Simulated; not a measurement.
# NaI: the cell at several levels of theory, part 3 of 3

unnamed code, plane waves. The steps go on from the part before.

## Step 6: Relaxation with HSE06

The cell of step 3 is the starting point.

Contents of input.yaml:

```yaml
crystal:
  lattice:
    - [0.0, 3.229678387, 3.229678387]
    - [3.229678387, 0.0, 3.229678387]
    - [3.229678387, 3.229678387, 0.0]
  atoms:
    - { symbol: Na, position: [0.0, 0.0, 0.0] }
    - { symbol: I, position: [0.5, 0.5, 0.5] }
kpoints:
  mp_grid: { grid: [4, 4, 4] }
hamiltonian:
  xc: hse06
scf:
  occupations: { method: fermi_dirac, width: 0.02 }
relax:
  f_tol: 0.005
  cell: {}
```

Output:

```text
Engine: dft, x86_64-unknown-linux-gnu
Pseudopotentials: kind: paw
Pseudopotential: Na, paw, valence charge 9, recommended cutoff 420 eV (normal), Na.paw
Pseudopotential: I, paw, valence charge 17, recommended cutoff 420 eV (normal), I.paw
Functional definition: HSE06
  parameter a = 0.25
  parameter omega = 0.11/bohr
  exchange = pbe_x - a*pbe_x_sr(omega) + a*exact_x_sr(omega)
  correlation = pbe_c
Crystal: 2 atoms, lattice volume = 67.376 Å³
Basis set: ecut = 420 eV, 1363 PW (Γ), exchange–correlation on 64×64×64 points (8 copies of the dense FFT grid, shifted against one another)
Bands: 17, of which v1, the nominal top of the filled ones, is band 13 counted from 1 (12 counted from 0)
Symmetry: 48 space group operations
Space group: Fm-3m (ITA 225), of the structure as read, at distance tolerance 4.1e-5 Å
k-points: 8 of 64
Non-local potential: Na, projectors of the file, l = 0: 3, l = 1: 2, l = 2: 1
Non-local potential: I, projectors of the file, l = 0: 2, l = 1: 2, l = 2: 2, l = 3: 2
PAW form: soft (Blöchl's): semilocal exchange-correlation on the pseudo side does not see the compensation charge
PAW frozen core: Na, regenerated for the run's functional, and the local potential with it (the file was generated under x = pbe(κ = 0.804, μ = 0.2195149727645171), c = pbe(β = 0.06672455060314922))
PAW frozen core: I, regenerated for the run's functional, and the local potential with it (the file was generated under x = pbe(κ = 0.804, μ = 0.2195149727645171), c = pbe(β = 0.06672455060314922))
PAW one-centre angular grid: Na, 110 points (default); XC on 96 Gauss nodes
PAW one-centre angular grid: I, 590 points (default); XC on 96 Gauss nodes
Initial density: superposition of atomic densities (neutral atoms: chi_scale 0, normalization atom), corrected by the library's trained network
Initial wavefunctions: pseudopotential atomic-orbital guess
Functional: x = pbe(κ = 0.804, μ = 0.2195149727645171), c = pbe(β = 0.06672455060314922), warm-up for x = pbe(κ = 0.804, μ = 0.2195149727645171) + 0.25 (exact − pbe) at short range (hse, ω = 0.20786987370883472 Å⁻¹), c = pbe(β = 0.06672455060314922); HSE06 as pw.x's `hse` composes it (authors' and Libxc's form: `xc: wpbeh`)
SCF iter   1: F=—  HF=-9001.875323 eV  |F-HF|=—  |Δ(HF+E_count)|=         —  Δρ=4.08e-4  dr2=1.49e-4  ethr=1.77e-3  ⟨swp⟩=2.0  Hψ=869  notcnv=0
preconditioner: auto → none  [insulator: Δε(μ)=3.657 eV  Ē_g=10.601 eV  σ=0.020 eV  W_gap=1.00  n_scr=14 (ndim 8)  ℏωp=12.8 eV  f_vac=0.067  D(μ)=0.00/eV (n_scr^D=0)]
iter 2 solved again at ethr=1.10e-8 eV; its pass at ethr=5.74e-7 eV (dr2=2.86e-6 eV) is discarded
SCF iter   2: F=-9001.875390 eV  HF=-9001.875360 eV  |F-HF|=3.04e-5  |Δ(HF+E_count)|=   3.71e-5  Δρ=1.03e-4  dr2=2.84e-6  ethr=1.10e-8  ⟨swp⟩=2.9  Hψ=682  notcnv=0
SCF 1 stopped early in 2 iterations: F = -9001.875390 eV  dr2 = 2.84e-6
Initial density: handed on by an earlier stage of this run
Initial wavefunctions: those handed on with the density
Functional: x = pbe(κ = 0.804, μ = 0.2195149727645171) + 0.25 (exact − pbe) at short range (hse, ω = 0.20786987370883472 Å⁻¹), c = pbe(β = 0.06672455060314922); HSE06 as pw.x's `hse` composes it (authors' and Libxc's form: `xc: wpbeh`)
Exchange kernel: α = 0.2500, screened, ω = 0.2079 Å⁻¹, Wigner–Seitz truncation, v(0) = 1039.9640 eV·Å³, q-mesh 4×4×4, nearest image of the exchange supercell L = 18.27 Å, pair-density grid 18×18×18, without the augmentation charges, whose exchange is taken in its separable form by FFT convolution over the k-point mesh (sized by the pseudopotential files, 25×25×25 at the most), smooth part of the exact exchange by density-matrix convolution in up to 1.58 GiB of GPU memory as planned if the GPU has room (build and FFT work areas not counted)
Frozen-core exchange: fock
SCF iter   1: F=—  HF=-9006.879445 eV  |F-HF|=—  |Δ(HF+E_count)|=         —  Δρ=3.62e-3  dr2=5.23e-3  ethr=1.09e-7  ⟨swp⟩=7.5  Hψ=673  notcnv=0
preconditioner: auto → none  [insulator: Δε(μ)=4.658 eV  Ē_g=11.962 eV  σ=0.020 eV  W_gap=1.00  n_scr=14 (ndim 8)  ℏωp=12.8 eV  f_vac=0.065  D(μ)=0.00/eV (n_scr^D=0)]
SCF iter   2: F=—  HF=-9006.876722 eV  |F-HF|=—  |Δ(HF+E_count)|=   2.72e-3  Δρ=8.05e-4  dr2=5.65e-4  ethr=1.09e-7  ⟨swp⟩=4.0  Hψ=424  notcnv=0
SCF iter   3: F=—  HF=-9006.879198 eV  |F-HF|=—  |Δ(HF+E_count)|=   2.48e-3  Δρ=4.96e-4  dr2=1.15e-4  ethr=1.09e-7  ⟨swp⟩=4.0  Hψ=446  notcnv=0
SCF iter   4: F=—  HF=-9006.879190 eV  |F-HF|=—  |Δ(HF+E_count)|=   8.73e-6  Δρ=1.33e-4  dr2=8.86e-6  ethr=1.09e-7  ⟨swp⟩=3.0  Hψ=304  notcnv=0
SCF iter   5: F=-9006.879211 eV  HF=-9006.879211 eV  |F-HF|=5.87e-8  |Δ(HF+E_count)|=   2.15e-5  Δρ=2.29e-5  dr2=3.01e-7  ethr=2.71e-8  ⟨swp⟩=4.0  Hψ=280  notcnv=0
SCF 2 stopped early in 5 iterations: F = -9006.879211 eV  dr2 = 3.01e-7
hybrid outer 1: dexx = +2.522e-3 eV, tail = 8.44e-6 eV
Exchange kernel: α = 0.2500, screened, ω = 0.2079 Å⁻¹, Wigner–Seitz truncation, v(0) = 1039.9640 eV·Å³, q-mesh 4×4×4, nearest image of the exchange supercell L = 18.27 Å, pair-density grid 18×18×18, without the augmentation charges, whose exchange is taken in its separable form by FFT convolution over the k-point mesh (sized by the pseudopotential files, 25×25×25 at the most), smooth part of the exact exchange by density-matrix convolution in up to 1.58 GiB of GPU memory as planned if the GPU has room (build and FFT work areas not counted)
Frozen-core exchange: fock
SCF iter   1: F=—  HF=-9006.879116 eV  |F-HF|=—  |Δ(HF+E_count)|=         —  Δρ=4.28e-5  dr2=8.63e-7  ethr=1.62e-7  ⟨swp⟩=3.8  Hψ=329  notcnv=0
preconditioner: auto → none  [insulator: Δε(μ)=4.694 eV  Ē_g=11.961 eV  σ=0.020 eV  W_gap=1.00  n_scr=14 (ndim 8)  ℏωp=12.8 eV  f_vac=0.072  D(μ)=0.00/eV (n_scr^D=0)]
SCF iter   2: F=—  HF=-9006.879116 eV  |F-HF|=—  |Δ(HF+E_count)|=   4.06e-7  Δρ=6.00e-6  dr2=2.93e-8  ethr=3.11e-9  ⟨swp⟩=3.0  Hψ=304  notcnv=0
SCF iter   3: F=—  HF=-9006.879116 eV  |F-HF|=—  |Δ(HF+E_count)|=   8.90e-8  Δρ=4.05e-6  dr2=5.87e-9  ethr=7.48e-11  ⟨swp⟩=4.0  Hψ=328  notcnv=0
SCF iter   4: F=—  HF=-9006.879116 eV  |F-HF|=—  |Δ(HF+E_count)|=   3.02e-9  Δρ=8.19e-7  dr2=1.97e-10  ethr=2.10e-11  ⟨swp⟩=3.0  Hψ=295  notcnv=0
SCF iter   5: F=-9006.879116 eV  HF=-9006.879116 eV  |F-HF|=5.09e-11  |Δ(HF+E_count)|=  9.37e-10  Δρ=3.61e-7  dr2=4.32e-11  ethr=1.00e-12  ⟨swp⟩=3.6  Hψ=351  notcnv=0
SCF 3 stopped early in 5 iterations: F = -9006.879116 eV  dr2 = 4.32e-11
hybrid outer 2: dexx = +9.599e-8 eV, tail = 2.77e-9 eV, Δε = 3.07e-3 eV (about 7.17e-5 eV left of the loop's levels)
Exchange kernel: α = 0.2500, screened, ω = 0.2079 Å⁻¹, Wigner–Seitz truncation, v(0) = 1039.9640 eV·Å³, q-mesh 4×4×4, nearest image of the exchange supercell L = 18.27 Å, pair-density grid 18×18×18, without the augmentation charges, whose exchange is taken in its separable form by FFT convolution over the k-point mesh (sized by the pseudopotential files, 25×25×25 at the most), smooth part of the exact exchange by density-matrix convolution in up to 1.58 GiB of GPU memory as planned if the GPU has room (build and FFT work areas not counted)
Frozen-core exchange: fock
SCF iter   1: F=—  HF=-9006.879116 eV  |F-HF|=—  |Δ(HF+E_count)|=         —  Δρ=5.94e-7  dr2=1.35e-10  ethr=5.32e-11  ⟨swp⟩=6.6  Hψ=370  notcnv=0
SCF iter   2: F=-9006.879116 eV  HF=-9006.879116 eV  |F-HF|=3.64e-12  |Δ(HF+E_count)|=  2.36e-11  Δρ=1.35e-7  dr2=8.15e-12  ethr=1.00e-12  ⟨swp⟩=3.1  Hψ=315  notcnv=0
SCF 4 converged in 2 iterations: F = -9006.879116 eV  dr2 = 8.15e-12
  Residual-converged pass: ⟨swp⟩=4.2  Hψ=420  notcnv=0  max |occ|·‖R‖ = 9.8e-9 eV (tolerance 1.0e-8 eV)  dr2=8.11e-12  dr2_onsite=1.76e-12  max |Δocc| = 0.0e0
hybrid outer 3: dexx = +2.635e-11 eV, tail = 2.08e-11 eV, Δε = 2.20e-5 eV (about 3.03e-6 eV left of the loop's levels)
relax step   1: F+E_penalty+E_count = -9006.87911567 eV  Δ(F+E_penalty+E_count) = +0.000e0 eV  max|allowed force component| = 1.137e-28 eV/Å  Δτ_max = 0.0000 Å  P = +0.264 GPa  Ω = 67.376 Å³  (14 SCF iters, accepted)
[... 35 lines left out ...]
relax step   2: F+E_penalty+E_count = -9006.87973043 eV  Δ(F+E_penalty+E_count) = -6.148e-4 eV  max|allowed force component| = 4.207e-30 eV/Å  Δτ_max = 0.0000 Å  P = +0.133 GPa  Ω = 67.910 Å³  energy of the carried Pulay correction = -4.561e-5 eV  (16 SCF iters, accepted)
[... 35 lines left out ...]
relax step   3: F+E_penalty+E_count = -9006.87991592 eV  Δ(F+E_penalty+E_count) = -1.855e-4 eV  max|allowed force component| = 4.602e-30 eV/Å  Δτ_max = 0.0000 Å  P = +0.004 GPa  Ω = 68.458 Å³  energy of the carried Pulay correction = -9.198e-5 eV  (16 SCF iters, accepted)
[... 22 lines left out ...]
relax step   4: F+E_penalty+E_count = -9006.88001526 eV  Δ(F+E_penalty+E_count) = -9.934e-5 eV  max|allowed force component| = 3.287e-30 eV/Å  Δτ_max = 0.0000 Å  P = +0.003 GPa  Ω = 68.458 Å³  stress off target by 2.71e-3 GPa  SCF on the basis re-selected at this cell (its energy is not comparable with the rows above)  (9 SCF iters)
basis re-selected at this cell: Δ(F+E_penalty+E_count) = -9.934e-5 eV, ΔP = -0.001 GPa vs the last step (what re-selecting the basis moved, of the pressure what is left beyond the Pulay correction that the steps carried, after the strain that the cell walked since its last selection, with what the two solves' SCF thresholds leave and, on support functions, any second-order correction that the steps lacked; it is no measure of the basis error at this ecutwfc). This SCF's stress stands 2.71e-3 GPa from its target on what of the cell is left free (relax.cell.stress_tol is 5.00e-2 GPa) and its largest allowed force component is 3.29e-30 eV/Å (relax.f_tol is 5.00e-3 eV/Å): within both
hybrid SCF converged: 2 outer / 9 inner (+0 warm-up), last move |dexx| = 5.06e-12 eV, tail = 3.06e-12 eV
Stability not checked: this state was not tested for a lower state beside it, because the functional holds exact exchange (a hybrid, or Hartree-Fock), whose exchange loop this test does not read (fock_operator; see scf.lower_state_search)
Free energy (F): -9006.880015 eV
Frozen-core exchange: fock
Harris-Foulkes:  -9006.880015 eV  (|F-HF|=7.28e-12)
Internal energy: -9006.880015 eV  (E = F + TS)
E sigma→0 (E₀):  -9006.880015 eV
Fermi energy:    4.582699 eV
--- Per-component energies (eV) ---
  E_band       = -681.830085
  E_kinetic    = 310.013574
  E_local      = -3363.873038  (includes V_loc(G=0)·N_el)
  E_nonlocal   = 24.773272
  E_hartree    = 1525.633793
  E_xc         = -134.968136
  E_vxc        = -143.427534  (∫ρ·V_xc dr)
  E_exx        = -93.230474  (= α·E_x^exact, valence–valence)
  E_paw        = -5024.261969  (= ΣΔE_a)
  E_vpaw       = -374.122915  (= ΣTr[D̂ρ^β])
  E_aug_tail   = -0.000039  (compensation charges beyond the density's cutoff)
  E_ewald      = -2250.575565
  E_core_change = -0.391433  (= ΣΔE_core)
  E_smearing   = -0.000000  (= −TS)
  E_closure    = -0.000000  (closes the sum)
  Σ components = -9006.880015   (vs F -9006.880015, Δ=0.00e0)
--- Forces (eV/Å), atoms counted from 1 ---
  atom   1  Na    -0.00000000     0.00000000     0.00000000
  atom   2  I      0.00000000    -0.00000000    -0.00000000
  max |Σ_I F_I| component: 3.94e-30 eV/Å
--- Stress (GPa, compression-positive) ---
        0.002708       0.000000      -0.000000
        0.000000       0.002708      -0.000000
       -0.000000      -0.000000       0.002708
  P = ⅓ Tr σ = 0.0027 GPa (0.027 kbar)
--- Band table (eV; the first three rows and the last of 8) ---
  k-point 0: bands = ["-52.3335", "-43.1024", "-43.1024", "-43.0987", "-43.0987", "-43.0987", "-22.5003", "-22.5003", "-22.5003", "-9.6727", "2.2477", "2.2477", "2.2477", "6.8956", "11.2659"]
  k-point 1: bands = ["-52.3334", "-43.1023", "-43.1023", "-43.0986", "-43.0986", "-43.0986", "-22.5028", "-22.5003", "-22.5003", "-9.5060", "0.9176", "2.0929", "2.0929", "8.1814", "10.8192"]
  k-point 2: bands = ["-52.3334", "-43.1023", "-43.1023", "-43.0986", "-43.0986", "-43.0985", "-22.5052", "-22.5004", "-22.5004", "-9.3249", "-0.0451", "1.9499", "1.9499", "8.3166", "10.7823"]
  k-point 7: bands = ["-52.3334", "-43.1023", "-43.1023", "-43.0986", "-43.0986", "-43.0985", "-22.5030", "-22.5030", "-22.5019", "-9.2277", "0.7643", "0.7643", "1.2849", "9.1392", "10.7684"]
  guard bands above this table: 2 of the run's 17 bands. The solve was not asked for them (output.publish_guard_bands: true or output.eigenvalues: true publishes all)
--- Relaxed structure (3 steps of the walk, 3 accepted, 1 SCFs on fresh bases) ---
  F+E_penalty+E_count = -9006.88001526 eV   max|allowed force component| = 3.287e-30 eV/Å   (the final SCF, on the basis selected at the relaxed cell)
  cell:  # Å, volume = 68.4575 Å³
    - [2.2942077170577196e-34, 3.2468610406631737, 3.2468610406631737]
    - [3.2468610406631737, 3.5667604230269123e-34, 3.2468610406631737]
    - [3.2468610406631737, 3.2468610406631737, -1.9094742100811418e-34]
  atoms:
    - { symbol: Na, position: [7.205563745531663e-35, -6.460160599452771e-35, -1.9877417229898098e-35] }
    - { symbol: I, position: [0.5, 0.5, 0.5] }
```

It took 21 s on 1 × NVIDIA H100 80GB HBM3 with 2 threads of AMD EPYC 7R13 (Zen 3), shared host; peak host memory 1.7 GiB.

Ionic steps:

| step | energy change (meV/atom) | largest force (eV/Å) | pressure (GPa) | volume (Å³/atom) |
| --- | --- | --- | --- | --- |
| 1 | 0.0 | 0.0000 | 0.26 | 33.688 |
| 2 | -0.3 | 0.0000 | 0.13 | 33.955 |
| 3 | -0.4 | 0.0000 | 0.00 | 34.229 |
| 4 | -0.4 | 0.0000 | 0.00 | 34.229 |

The table lists every geometry solved, with passes on a fresh basis, whose energies don't compare exactly with the rows above.

|  | before | after | change |
| --- | --- | --- | --- |
| a (Å) | 6.459 | 6.494 | +0.53 % |
| volume (Å³/atom) | 33.688 | 34.229 | +1.60 % |
| shortest distance (Å) | 3.230 | 3.247 | +0.53 % |
| space group | Fm-3m | Fm-3m | same |

## Step 7: Results

The summary covers parts 1 to 3.

```
 level  a (Å)  volume (Å³/atom)  space group  SCF geometries
   PBE  6.526            34.744        Fm-3m               4
r2SCAN  6.459            33.688        Fm-3m               4
PBEsol  6.403            32.811        Fm-3m               5
   LDA  6.261            30.674        Fm-3m               6
 HSE06  6.494            34.229        Fm-3m               4
```

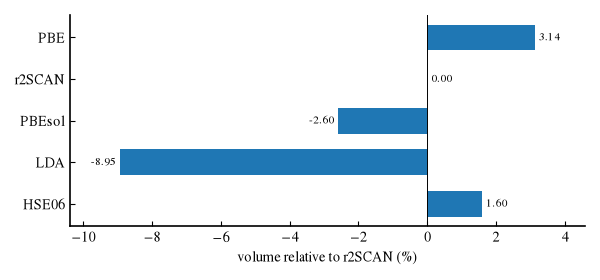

Relaxed volume of each level against r2SCAN.

From the start to the first minimum the volume moved by +4.2 %. LDA gives the smallest cell and PBE the largest; they differ by 13.3 % in volume, a mean of 4.2 % in length. The meshes differ: PBE 6×6×6, r2SCAN 6×6×6, PBEsol 6×6×6, LDA 6×6×6, HSE06 4×4×4.
